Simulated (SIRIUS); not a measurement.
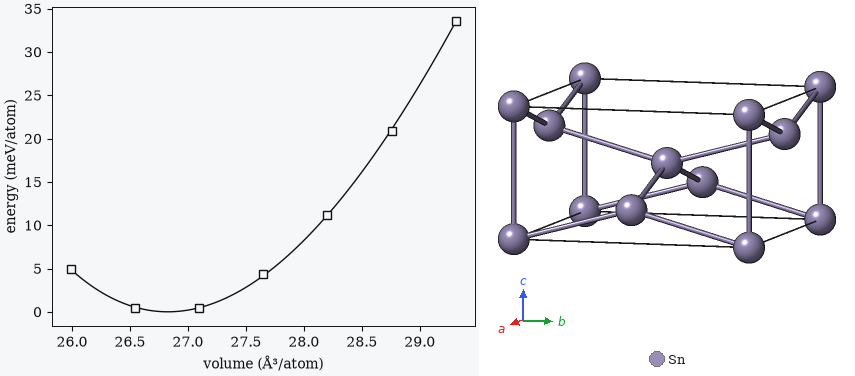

The plot gives the computed energy against volume for Sn, space group I4_1/amd (No. 141). The conventional cell is drawn beside the plot.

Cell as given: a = 4.455 Å, b = 4.455 Å, c = 4.455 Å, α = 97.40°, β = 97.40°, γ = 137.92°; 2 atoms.

Computed with SIRIUS 7.12.0: all-electron LAPW DFT, no spin polarisation; energies at scaled volumes of the given cell, shape and fractions fixed, counted from the fit's minimum, third-order Birch-Murnaghan fit. Level: AM05.

k mesh 9×9×9; occupations Fermi–Dirac; smearing width 0.05 eV; potentials all electron FP LAPW; program settings basis apw+lo standard, gk cutoff 3.31 1/bohr, pw cutoff 20 1/bohr.

Q: Give the fitted equation-of-state parameters.

A: A third-order Birch–Murnaghan fit gives V0 = 26.83 Å³/atom, B0 = 56.3 GPa and B′ = 5.4.

Keep in mind: shape and atomic fractions are frozen while scaling, which makes layered, chain and framework solids too stiff.

Time and hardware: the AM05 equation of state behind this (2 atoms in its input) needed 7.2 min on one thread of Arm Neoverse V2. The host was shared, so the time is rough.
